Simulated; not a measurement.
**Charge state +1 of V_Si in SiC (F-43m)**

Aim: the structure, spin and electronic states of V_Si in SiC (F-43m) with charge +1. The model is a cell of 64 host atoms with 1 Si taken out.

Main program and level: unnamed code; plane-wave PAW DFT, r2SCAN; relaxation and single points of a defect supercell at fixed charge in a uniform background.

**1. The structure**

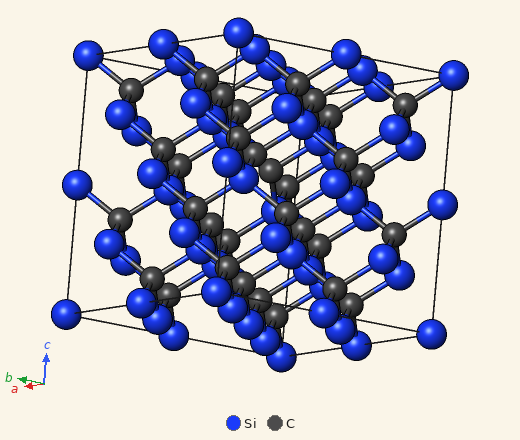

Start, viewed from a free direction; silicon blue, carbon dark grey. Bonds to atoms that aren't drawn are left out. Some periodic images of atoms are drawn too.

The cell holds 63 atoms: 31 Si and 32 C. Cell: a = 8.713 Å, b = 8.713 Å, c = 8.713 Å, α = 90.0°, β = 90.0°, γ = 90.0°. It derives from SiC (space group F-43m). Nearest the centre at fractional (0.500, 0.500, 0.500): C31 at 1.89 Å, C46 at 1.89 Å, C53 at 1.89 Å, C8 at 1.89 Å, Si27 at 3.08 Å, Si28 at 3.08 Å, Si19 at 3.08 Å, Si12 at 3.08 Å. The cell carries charge +1.

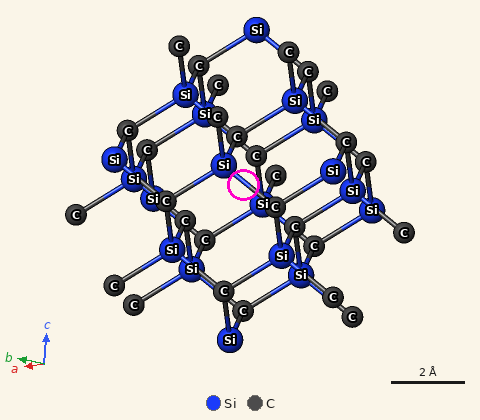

The atoms within 5 Å of the centre. A ring marks the centre wherever it is empty.

As a file:

```xyz
63
Lattice="8.7132 0.0000 0.0000 0.0000 0.0000 -8.7132 0.0000 8.7132 0.0000" Properties=species:S:1:pos:R:3 pbc="T T T"
Si    0.0000    0.0000    0.0000
Si    0.0000    2.1783   -2.1783
Si    2.1783    2.1783    0.0000
Si    2.1783    0.0000   -2.1783
C     1.0891    3.2674   -1.0891
C     1.0891    1.0891   -3.2674
C     3.2674    1.0891   -1.0891
C     3.2674    3.2674   -3.2674
Si    0.0000    4.3566    0.0000
Si    0.0000    6.5349   -2.1783
Si    2.1783    6.5349    0.0000
Si    2.1783    4.3566   -2.1783
C     1.0891    7.6240   -1.0891
C     1.0891    5.4457   -3.2674
C     3.2674    5.4457   -1.0891
C     3.2674    7.6240   -3.2674
Si    0.0000    0.0000   -4.3566
Si    0.0000    2.1783   -6.5349
Si    2.1783    2.1783   -4.3566
Si    2.1783    0.0000   -6.5349
C     1.0891    3.2674   -5.4457
C     1.0891    1.0891   -7.6240
C     3.2674    1.0891   -5.4457
C     3.2674    3.2674   -7.6240
Si    0.0000    4.3566   -4.3566
Si    0.0000    6.5349   -6.5349
Si    2.1783    6.5349   -4.3566
Si    2.1783    4.3566   -6.5349
C     1.0891    7.6240   -5.4457
C     1.0891    5.4457   -7.6240
C     3.2674    5.4457   -5.4457
C     3.2674    7.6240   -7.6240
Si    4.3566    0.0000    0.0000
Si    4.3566    2.1783   -2.1783
Si    6.5349    2.1783    0.0000
Si    6.5349    0.0000   -2.1783
C     5.4457    3.2674   -1.0891
C     5.4457    1.0891   -3.2674
C     7.6240    1.0891   -1.0891
C     7.6240    3.2674   -3.2674
Si    4.3566    4.3566    0.0000
Si    4.3566    6.5349   -2.1783
Si    6.5349    6.5349    0.0000
Si    6.5349    4.3566   -2.1783
C     5.4457    7.6240   -1.0891
C     5.4457    5.4457   -3.2674
C     7.6240    5.4457   -1.0891
C     7.6240    7.6240   -3.2674
Si    4.3566    0.0000   -4.3566
Si    4.3566    2.1783   -6.5349
Si    6.5349    2.1783   -4.3566
Si    6.5349    0.0000   -6.5349
C     5.4457    3.2674   -5.4457
C     5.4457    1.0891   -7.6240
C     7.6240    1.0891   -5.4457
C     7.6240    3.2674   -7.6240
Si    4.3566    6.5349   -6.5349
Si    6.5349    6.5349   -4.3566
Si    6.5349    4.3566   -6.5349
C     5.4457    7.6240   -5.4457
C     5.4457    5.4457   -7.6240
C     7.6240    5.4457   -5.4457
C     7.6240    7.6240   -7.6240
```

Screening for the image-charge correction: ε∞ = 7.06, ε0 = 10.43, computed on the host (DFPT, PBEsol, on the r2SCAN cell), and a cell off the functional's own equilibrium shifts the ionic part.

The cell's shortest repeat is 8.7 Å.

The total moment is held at 1 μB.

**2. Geometry, r2SCAN**

Each atom starts 0.05 Å or so off its site in a random direction: a symmetric start keeps its symmetry, and would miss off-centre moves and Jahn–Teller distortions. Forces are taken at one point at (¼, ¼, ¼). The cell holds 1 electron fewer than the neutral one, with a uniform background that keeps it neutral on the whole. The electron count is odd, so at least one spin is unpaired; this run locks the moment at 1 μB.

The input, qp1_M1.relax/input.yaml:

```yaml
crystal:
  lattice:
    - [4.35659249, 0.0, 0.0]
    - [0.0, 0.0, -4.35659249]
    - [0.0, 4.35659249, 0.0]
  atoms:
    - { symbol: Si, position: [0.0, 0.0, 0.0] }
    - { symbol: Si, position: [0.0, 0.5, 0.5] }
    - { symbol: Si, position: [0.5, 0.0, 0.5] }
    - { symbol: Si, position: [0.5, 0.5, 0.0] }
    - { symbol: C, position: [0.25, 0.25, 0.75] }
    - { symbol: C, position: [0.25, 0.75, 0.25] }
    - { symbol: C, position: [0.75, 0.25, 0.25] }
    - { symbol: C, position: [0.75, 0.75, 0.75] }
  supercell: [2, 2, 2]
  defects: [{ vacancy: 56 }]
total_charge: 1
basis:
  ecutwfc: 500
  xc_grid: 2
hamiltonian:
  xc: r2scan
  pseudopotentials: { kind: paw, paw: { folder: soft_1 } }
kpoints:
  mp_grid: { grid: [1, 1, 1], shift: [0.25, 0.25, 0.25] }
magnetization:
  spin_polarized: true
  initial_magnetization: 1
  spin_locking: { lock_magnetization: hard }
scf:
  occupations: { method: fixed }
  max_iter: 100
output:
  forces: true
  charged_corrections: { epsilon: 7.06, static_epsilon: 10.43 }
relax:
  f_tol: 0.02
  max_steps: 80
  random_displacement: { amplitude: 0.05, seed: 4996 }
checkpoint:
  write: "../qp1_M1.relax.run"
  compress: false
  write_wavefunctions: true
  write_every: 100000
```

Launch:

```
$ dft run input.yaml --threads 8 --pin off --max-ram 15073MiB --backend cpu --events-out ev --progress --plain --runs-dir out
```

Numbers of over 12 decimals in the logs are rounded to 6 here.

The log of the run:

```text
[... repeated set-up lines and file paths are left out, and long positions are rounded to six places ...]
Warning: This run holds its total moment fixed (magnetization.spin_locking.lock_magnetization: hard) and mixes its density by anderson or broyden (scf.mixing.algorithm, typed or taken by auto). [...]
Engine: dft, aarch64-unknown-linux-gnu
Pseudopotentials: kind: paw
Pseudopotential: Si, paw, valence charge 4, recommended cutoff 500 eV (meta_gga), soft_1/Si.paw
Pseudopotential: C, paw, valence charge 4, recommended cutoff 500 eV (meta_gga), soft_1/C.paw
Functional definition: r2SCAN
  parameter k0 = 0.174
  parameter k1 = 0.065
  parameter a1 = 4.9479
  exchange = r2scan_x(k0 = k0, k1 = k1, a1 = a1)
  correlation = r2scan_c
Crystal: 63 atoms, lattice volume = 661.501 Å³
Basis set: ecut = 500 eV, 16831 PW (Γ), exchange–correlation on 128×128×128 points (8 copies of the dense FFT grid, shifted against one another)
Bands: 189, of which v1, the nominal top of the filled ones, is band 126 counted from 1 (125 counted from 0)
Symmetry: 1 space group operations
k-points: 1
Non-local potential: Si, projectors of the file, l = 0: 2, l = 1: 2, l = 2: 1
Non-local potential: C, projectors of the file, l = 0: 2, l = 1: 2, l = 2: 1
PAW form: soft (Blöchl's): semilocal exchange-correlation on the pseudo side does not see the compensation charge
PAW frozen core: Si, regenerated for the run's functional (the file was generated under x = pbe(κ = 0.804, μ = 0.219515), c = pbe(β = 0.066725))
PAW frozen core: C, regenerated for the run's functional (the file was generated under x = pbe(κ = 0.804, μ = 0.219515), c = pbe(β = 0.066725))
PAW one-centre angular grid: Si, 302 points (default); XC on 160 Gauss nodes
PAW one-centre angular grid: C, 302 points (default); XC on 219 of its mesh's 2255 points in the sphere
Initial density: superposition of atomic densities (chi_scale 0.1, normalization cell)
Starting moments: Σ|m| = 1 μB on 63 of 63 sites
Initial wavefunctions: pseudopotential atomic-orbital guess
Functional: x = r2scan, c = r2scan; τ floored in thin density (d = 2e-4 eV/Å³)
SCF iter   1: F=—  HF=-27924.038487 eV  |F-HF|=—  |Δ(HF+E_count)|=         —  Δρ=7.20e-2 (↑7.20e-2 ↓7.20e-2)  dr2=1.69e2  dr2_τ=4.23e0  dr2_m=2.21e-1  M=1.000 μB ∫|m|=1.012 μB  β_m=1.20  ethr=3.10e-3  ⟨swp⟩=4.0  Hψ=1298  notcnv=0  defer=122
preconditioner: auto → Resta (q_TF=auto, 2.321 Å⁻¹)  ε∞=3.9  [insulator: Δε(μ)=0.322 eV  Ē_g=13.483 eV  n_scr=146 (ndim 8)  ℏωp=22.9 eV  f_vac=0.000  ε∞_Penn≈3.9]
spin=Collinear: Resta preconditioning applied to the charge; magnetization (m = ρ↑ − ρ↓) channel mixes plain (no charge-response kernel on spin).
SCF iter   2: F=—  HF=-27891.623805 eV  |F-HF|=—  |Δ(HF+E_count)|=    3.24e1  Δρ=4.18e-2 (↑4.17e-2 ↓4.18e-2)  dr2=5.42e1  dr2_τ=2.41e-1  dr2_m=9.52e-3  M=1.000 μB ∫|m|=1.264 μB  β_m=1.20  ethr=3.10e-3  ⟨swp⟩=3.0  Hψ=653  notcnv=0  defer=123  κ⁻¹=1.0e0(r=1)
SCF iter   3: F=—  HF=-27881.647188 eV  |F-HF|=—  |Δ(HF+E_count)|=    9.98e0  Δρ=1.63e-2 (↑1.63e-2 ↓1.61e-2)  dr2=5.37e0  dr2_τ=2.61e-2  dr2_m=1.05e-2  M=1.000 μB ∫|m|=1.509 μB  β_m=1.20  ethr=3.10e-3  ⟨swp⟩=3.0  Hψ=587  notcnv=0  defer=123  κ⁻¹=6.2e-2(r=2)
SCF iter   4: F=—  HF=-27882.003443 eV  |F-HF|=—  |Δ(HF+E_count)|=   3.56e-1  Δρ=1.03e-2 (↑1.03e-2 ↓1.03e-2)  dr2=1.64e0  dr2_τ=1.09e-2  dr2_m=9.80e-4  M=1.000 μB ∫|m|=1.589 μB  β_m=1.20  ethr=2.14e-3  ⟨swp⟩=3.0  Hψ=555  notcnv=0  defer=123  κ⁻¹=1.3e-2(r=3)
SCF iter   5: F=—  HF=-27882.219461 eV  |F-HF|=—  |Δ(HF+E_count)|=   2.16e-1  Δρ=5.50e-3 (↑5.48e-3 ↓5.50e-3)  dr2=4.73e-1  dr2_τ=3.33e-3  dr2_m=6.86e-4  M=1.000 μB ∫|m|=1.716 μB  β_m=1.20  ethr=6.53e-4  ⟨swp⟩=2.0  Hψ=266  notcnv=0  defer=123  κ⁻¹=2.5e-3(r=4)
SCF iter   6: F=—  HF=-27882.305537 eV  |F-HF|=—  |Δ(HF+E_count)|=   8.61e-2  Δρ=9.30e-4 (↑9.30e-4 ↓9.29e-4)  dr2=1.33e-2  dr2_τ=1.84e-4  dr2_m=8.23e-4  M=1.000 μB ∫|m|=1.964 μB  β_m=1.20  ethr=1.88e-4  ⟨swp⟩=3.5  Hψ=519  notcnv=0  defer=123  κ⁻¹=1.3e-4(r=5)
SCF iter   7: F=—  HF=-27882.311636 eV  |F-HF|=—  |Δ(HF+E_count)|=   6.10e-3  Δρ=6.98e-4 (↑6.98e-4 ↓6.68e-4)  dr2=5.83e-3  dr2_τ=8.89e-5  dr2_m=5.95e-4  M=1.000 μB ∫|m|=2.074 μB  β_m=1.20  ethr=5.28e-6  ⟨swp⟩=3.0  Hψ=567  notcnv=0  defer=123  κ⁻¹=1.9e-5(r=6)
SCF iter   8: F=—  HF=-27882.318836 eV  |F-HF|=—  |Δ(HF+E_count)|=   7.20e-3  Δρ=2.99e-4 (↑2.99e-4 ↓2.88e-4)  dr2=1.11e-3  dr2_τ=2.14e-5  dr2_m=1.70e-4  M=1.000 μB ∫|m|=2.273 μB  β_m=1.20  ethr=2.32e-6  ⟨swp⟩=3.5  Hψ=600  notcnv=0  defer=123  κ⁻¹=2.0e-6(r=7)
SCF iter   9: F=—  HF=-27882.321071 eV  |F-HF|=—  |Δ(HF+E_count)|=   2.24e-3  Δρ=1.81e-4 (↑1.81e-4 ↓1.59e-4)  dr2=3.58e-4  dr2_τ=7.32e-6  dr2_m=8.57e-5  M=1.000 μB ∫|m|=2.358 μB  β_m=1.20  ethr=4.44e-7  ⟨swp⟩=3.0  Hψ=612  notcnv=0  defer=123  κ⁻¹=9.6e-7(r=8)
SCF iter  10: F=—  HF=-27882.322332 eV  |F-HF|=—  |Δ(HF+E_count)|=   1.26e-3  Δρ=1.85e-4 (↑1.85e-4 ↓1.38e-4)  dr2=1.42e-4  dr2_τ=8.92e-6  dr2_m=1.25e-4  M=1.000 μB ∫|m|=2.415 μB  β_m=1.20  ethr=1.43e-7  ⟨swp⟩=3.0  Hψ=588  notcnv=0  defer=123  κ⁻¹=8.2e-7(r=8)
SCF iter  11: F=—  HF=-27882.323080 eV  |F-HF|=—  |Δ(HF+E_count)|=   7.48e-4  Δρ=2.11e-4 (↑2.11e-4 ↓1.56e-4)  dr2=1.26e-4  dr2_τ=1.22e-5  dr2_m=1.77e-4  M=1.000 μB ∫|m|=2.439 μB  β_m=1.20  ethr=5.67e-8  ⟨swp⟩=3.0  Hψ=543  notcnv=0  defer=123  κ⁻¹=2.4e-6(r=8)
SCF iter  12: F=—  HF=-27882.322298 eV  |F-HF|=—  |Δ(HF+E_count)|=   7.82e-4  Δρ=1.77e-4 (↑1.77e-4 ↓1.32e-4)  dr2=1.17e-4  dr2_τ=8.21e-6  dr2_m=1.17e-4  M=1.000 μB ∫|m|=2.415 μB  β_m=1.20  ethr=5.03e-8  ⟨swp⟩=3.0  Hψ=567  notcnv=0  defer=123  κ⁻¹=1.6e-6(r=8)
SCF iter  13: F=—  HF=-27882.321231 eV  |F-HF|=—  |Δ(HF+E_count)|=   1.07e-3  Δρ=9.17e-5 (↑9.17e-5 ↓6.46e-5)  dr2=6.49e-5  dr2_τ=1.76e-6  dr2_m=2.09e-5  M=1.000 μB ∫|m|=2.387 μB  β_m=1.20  ethr=4.68e-8  ⟨swp⟩=3.0  Hψ=752  notcnv=0  defer=123  κ⁻¹=4.0e-2(r=7)
SCF iter  14: F=—  HF=-27882.322044 eV  |F-HF|=—  |Δ(HF+E_count)|=   8.13e-4  Δρ=1.38e-4 (↑1.38e-4 ↓1.17e-4)  dr2=3.84e-5  dr2_τ=6.01e-6  dr2_m=8.93e-5  M=1.000 μB ∫|m|=2.412 μB  β_m=1.20  ethr=2.58e-8  ⟨swp⟩=3.0  Hψ=806  notcnv=0  defer=123  κ⁻¹=2.5e-2(r=7)
SCF iter  15: F=—  HF=-27882.323513 eV  |F-HF|=—  |Δ(HF+E_count)|=   1.47e-3  Δρ=2.19e-4 (↑2.19e-4 ↓1.68e-4)  dr2=9.71e-5  dr2_τ=1.44e-5  dr2_m=2.08e-4  M=1.000 μB ∫|m|=2.458 μB  β_m=1.20  ethr=1.53e-8  ⟨swp⟩=4.0  Hψ=879  notcnv=0  defer=123  κ⁻¹=2.0e-2(r=7)
SCF iter  16: F=—  HF=-27882.327662 eV  |F-HF|=—  |Δ(HF+E_count)|=   4.15e-3  Δρ=3.48e-4 (↑3.48e-4 ↓2.38e-4)  dr2=3.83e-4  dr2_τ=3.24e-5  dr2_m=4.60e-4  M=1.000 μB ∫|m|=2.581 μB  β_m=1.20  ethr=1.53e-8  ⟨swp⟩=7.0  Hψ=1273  notcnv=0  defer=123  κ⁻¹=1.1e-2(r=7)
[...]
relax step   4: F+E_penalty+E_count = -27885.15227009 eV  Δ(F+E_penalty+E_count) = +2.077e-2 eV  max|allowed force component| = 3.918e-1 eV/Å  Δτ_max = 0.0167 Å  (10 SCF iters, dr2 threshold 9.74e-7 eV, rejected (line search))
relax step   5: F+E_penalty+E_count = -27885.17748796 eV  Δ(F+E_penalty+E_count) = -4.450e-3 eV  max|allowed force component| = 5.983e-3 eV/Å  Δτ_max = 0.0052 Å  (11 SCF iters, accepted)
SCF iter   1: F=—  HF=-27885.177159 eV  |F-HF|=—  |Δ(HF+E_count)|=         —  Δρ=2.48e-5 (↑2.34e-5 ↓2.48e-5)  dr2=1.68e-5  dr2_τ=2.80e-6  dr2_m=2.33e-7  M=1.000 μB ∫|m|=2.598 μB  β_m=1.20  ethr=5.86e-8  ⟨swp⟩=4.0  Hψ=699  notcnv=0  defer=122
SCF iter   2: F=—  HF=-27885.177507 eV  |F-HF|=—  |Δ(HF+E_count)|=   3.48e-4  Δρ=1.66e-5 (↑1.66e-5 ↓1.61e-5)  dr2=7.43e-6  dr2_τ=1.31e-8  dr2_m=1.94e-8  M=1.000 μB ∫|m|=2.598 μB  β_m=1.20  ethr=6.68e-9  ⟨swp⟩=2.0  Hψ=505  notcnv=0  defer=116  κ⁻¹=1.0e0(r=1)
SCF iter   3: F=—  HF=-27885.177505 eV  |F-HF|=—  |Δ(HF+E_count)|=   1.42e-6  Δρ=8.22e-6 (↑8.22e-6 ↓8.20e-6)  dr2=1.66e-6  dr2_τ=3.43e-9  dr2_m=5.24e-9  M=1.000 μB ∫|m|=2.598 μB  β_m=1.20  ethr=2.96e-9  ⟨swp⟩=2.0  Hψ=462  notcnv=0  defer=116  κ⁻¹=1.9e-1(r=2)
SCF iter   4: F=—  HF=-27885.177505 eV  |F-HF|=—  |Δ(HF+E_count)|=   2.58e-7  Δρ=2.86e-6 (↑2.86e-6 ↓2.70e-6)  dr2=1.73e-7  dr2_τ=9.01e-10  dr2_m=1.88e-9  M=1.000 μB ∫|m|=2.598 μB  β_m=1.20  ethr=6.60e-10  ⟨swp⟩=2.0  Hψ=462  notcnv=0  defer=116  κ⁻¹=1.2e-2(r=3)
SCF iter   5: F=-27885.177505 eV  HF=-27885.177505 eV  |F-HF|=7.32e-9  |Δ(HF+E_count)|=   2.57e-8  Δρ=1.44e-6 (↑1.44e-6 ↓1.34e-6)  dr2=3.75e-8  dr2_τ=2.50e-10  dr2_m=8.00e-10  M=1.000 μB ∫|m|=2.598 μB  ethr=3.98e-11  ⟨swp⟩=4.0  Hψ=1030  notcnv=0
SCF 6 converged in 5 iterations: F = -27885.177505 eV  dr2 = 3.75e-8
relax step   6: F+E_penalty+E_count = -27885.17750503 eV  Δ(F+E_penalty+E_count) = -1.708e-5 eV  max|allowed force component| = 2.000e-3 eV/Å  Δτ_max = 0.0006 Å  (5 SCF iters, accepted)
NSCF: frozen V_eff on 1 k-points
the band table was solved once a step of the walk had ended and its energy, with any forces and stress, was formed, with the checks that follow a solve (2177 applications of the Hamiltonian). They found nothing against the state; [...]
iter 1 solved again at ethr=1.50e-11 eV; its pass at ethr=3.10e-3 eV (dr2=3.76e-8 eV) is discarded
SCF iter   1: F=—  HF=-27885.177505 eV  |F-HF|=—  |Δ(HF+E_count)|=         —  Δρ=1.44e-6 (↑1.44e-6 ↓1.34e-6)  dr2=3.75e-8  dr2_τ=2.49e-10  dr2_m=7.97e-10  M=1.000 μB ∫|m|=2.598 μB  β_m=1.20  ethr=1.50e-11  ⟨swp⟩=1.0  Hψ=1054  notcnv=0
SCF iter   2: F=-27885.177505 eV  HF=-27885.177505 eV  |F-HF|=7.04e-9  |Δ(HF+E_count)|=   8.25e-9  Δρ=1.11e-6 (↑1.11e-6 ↓1.03e-6)  dr2=2.06e-8  dr2_τ=1.20e-10  dr2_m=4.86e-10  M=1.000 μB ∫|m|=2.598 μB  ethr=1.49e-11  ⟨swp⟩=3.0  Hψ=790  notcnv=0
SCF 7 converged in 2 iterations: F = -27885.177505 eV  dr2 = 2.06e-8
NSCF: frozen V_eff on 1 k-points
the band table was solved once a step of the walk had ended and its energy, with any forces and stress, was formed, with the checks that follow a solve (1359 applications of the Hamiltonian). They found nothing against the state; [...]
SCF converged after 2 iterations
Stability not checked: this state was not tested for a lower state beside it, because the mixer in use, unlike msr1, does not test its closes by its own steps (another_mixer; see scf.mixing.algorithm and scf.lower_state_search)
Magnetization: 1.0000 μB (126.0000 up, 125.0000 down)
Absolute magnetization: 2.6073 μB (∫|ρ↑−ρ↓|, with the PAW one-centre terms)
Spin contamination: 0.4507 ħ² per cell (⟨S²⟩ above its minimum at these occupations)
Per-site moments (μB) at R_I (Å): [(-5.91976306356622e-7, 0.777216), (-0.000306378, 0.775606), (-0.00028504, 0.775509), [... 60 left out ...]
Free energy (F): -27885.177505 eV
Harris-Foulkes:  -27885.177505 eV  (|F-HF|=7.04e-9)
Internal energy: -27885.177505 eV  (E = F + TS)
E sigma→0 (E₀):  -27885.177505 eV
Fermi energy:    8.722458 (↑ 8.722458, ↓ 8.711881) eV
--- Per-component energies (eV) ---
  E_band       = 713.584954
  E_kinetic    = 4205.984810
  E_local      = -3289.510395  (includes V_loc(G=0)·N_el)
  E_nonlocal   = 1389.846568
  E_hartree    = 1112.999249
  E_xc         = -3175.846276
  E_vxc        = -3693.681173  (∫ρ·V_xc dr)
  E_paw        = -19318.018432  (= ΣΔE_a)
  E_vpaw       = -297.232350  (= ΣTr[D̂ρ^β])
  E_aug_tail   = 0.000450  (compensation charges beyond the density's cutoff)
  E_vtau       = 172.178119  (kinetic-family band-sum trace: ∫τ·v_τ [+ j·A + Jᵃ·Aᵃ] dr)
  E_ewald      = -8807.471289
  E_core_change = -3.162190  (= ΣΔE_core)
  E_smearing   = -0.000000  (= −TS)
  E_closure    = 0.000000  (closes the sum)
  E_deformation_potential = 17.698271  (in the stress; not in F)
  Σ components = -27885.177505   (vs F -27885.177505, Δ=0.00e0)
--- Forces (eV/Å), atoms counted from 1 ---
  atom   1  Si     0.00039244     0.00030034    -0.00109445
  atom   2  Si    -0.00022826    -0.00023230    -0.00007434
  [... 5 atoms left out ...]
  atom   8  C      0.00031252    -0.00082962    -0.00057483
  [... 3 atoms left out ...]
  atom  12  Si    -0.00059227     0.00005777     0.00039279
  [... 6 atoms left out ...]
  atom  19  Si    -0.00044320     0.00101566     0.00016824
  [... 7 atoms left out ...]
  atom  27  Si     0.00103014    -0.00195272     0.00019811
  atom  28  Si    -0.00058563     0.00153845    -0.00035817
  [... 2 atoms left out ...]
  atom  31  C      0.00015208     0.00065298     0.00127918
  [... 12 atoms left out ...]
  atom  44  Si     0.00034667     0.00014210    -0.00099811
  [... 1 atom left out ...]
  atom  46  C     -0.00024603    -0.00073893     0.00022763
  [... 3 atoms left out ...]
  atom  50  Si    -0.00052784     0.00070499     0.00088235
  [... 2 atoms left out ...]
  atom  53  C     -0.00024744    -0.00127193    -0.00043250
  [... 10 atoms left out ...]
  max |Σ_I F_I| component: 1.56e-3 eV/Å
--- Charged-cell corrections in eV (Makov–Payne, q = +1.000 e, ε = 10.430) ---
  F (periodic)     = -27885.177505  (uncorrected; the corrections below are reported, never added to it)
  E_corr1          = +0.224784  (monopole, q²α_M/2εL)
  F Makov-Payne    = -27884.952721  (F + E_corr1; no measured alignment; for a localised charge, not one spread in a band: unchecked)
  no potential alignment in this run, which stands beside a crystal: run the host's input off dft write-host-input, and read the two finished runs by dft place-levels (neither reads a slab, a wire or a sheet, whose cell leaves a vacuum)
--- Band table (eV) ---
  k-point 0 ↑: bands = ["-6.8094", "-6.0512", "-6.0244", "-5.8778", [... 181 left out ...] "17.6358", "17.7926", "17.7965", "17.8106"]
  k-point 0 ↓: bands = ["-6.7914", "-6.0378", "-6.0236", "-5.8328", [... 181 left out ...] "17.7158", "17.8018", "17.8060", "17.8139"]
--- Relaxed structure (6 steps of the walk, 5 accepted, 0 SCFs on fresh bases) ---
  F+E_penalty+E_count = -27885.17750503 eV   max|allowed force component| = 2.000e-3 eV/Å
  atoms:
    - { symbol: Si, position: [-1.765521541240442e-5, 0.000325, 0.000282] }
    - { symbol: Si, position: [0.000751, 0.249836, 0.249824] }
    [... 5 atoms left out ...]
    - { symbol: C, position: [0.361490, 0.361105, 0.361807] }
    [... 3 atoms left out ...]
    - { symbol: Si, position: [0.249343, 0.249423, 0.501526] }
    [... 6 atoms left out ...]
    - { symbol: Si, position: [0.249360, 0.501193, 0.249655] }
    [... 7 atoms left out ...]
    - { symbol: Si, position: [0.249379, 0.496151, 0.750814] }
    - { symbol: Si, position: [0.249323, 0.750711, 0.496302] }
    [... 2 atoms left out ...]
    - { symbol: C, position: [0.360367, 0.640929, 0.641004] }
    [... 12 atoms left out ...]
    - { symbol: Si, position: [0.749903, 0.249995, 0.496527] }
    [... 1 atom left out ...]
    - { symbol: C, position: [0.637417, 0.363115, 0.637716] }
    [... 3 atoms left out ...]
    - { symbol: Si, position: [0.496026, 0.750710, 0.249623] }
    [... 2 atoms left out ...]
    - { symbol: C, position: [0.640691, 0.640900, 0.360706] }
    [... 10 atoms left out ...]
```

It took 2.9 min on 8 threads of Arm Neoverse N1, shared host; peak memory 2.1 GiB; 22 min of CPU time.

(Part 1 of 2 ends here.)

[Logs are printed without paths, hosts, clocks, repeated set-up lines and the standing remarks that a program may print on its own settings, such as how far it seeks lower states.]

[Hosts, paths, dates, database ids (printed as entryN), source tags and the programs' standing remarks are cut or masked in the printed files.]

[A defect's name tells the site on which it was built; relaxed atoms can leave that site.]

[For some hosts the program warned that the k-mesh of the response run may be too coarse for force constants and the static dielectric constant; such warnings are not shown here.]
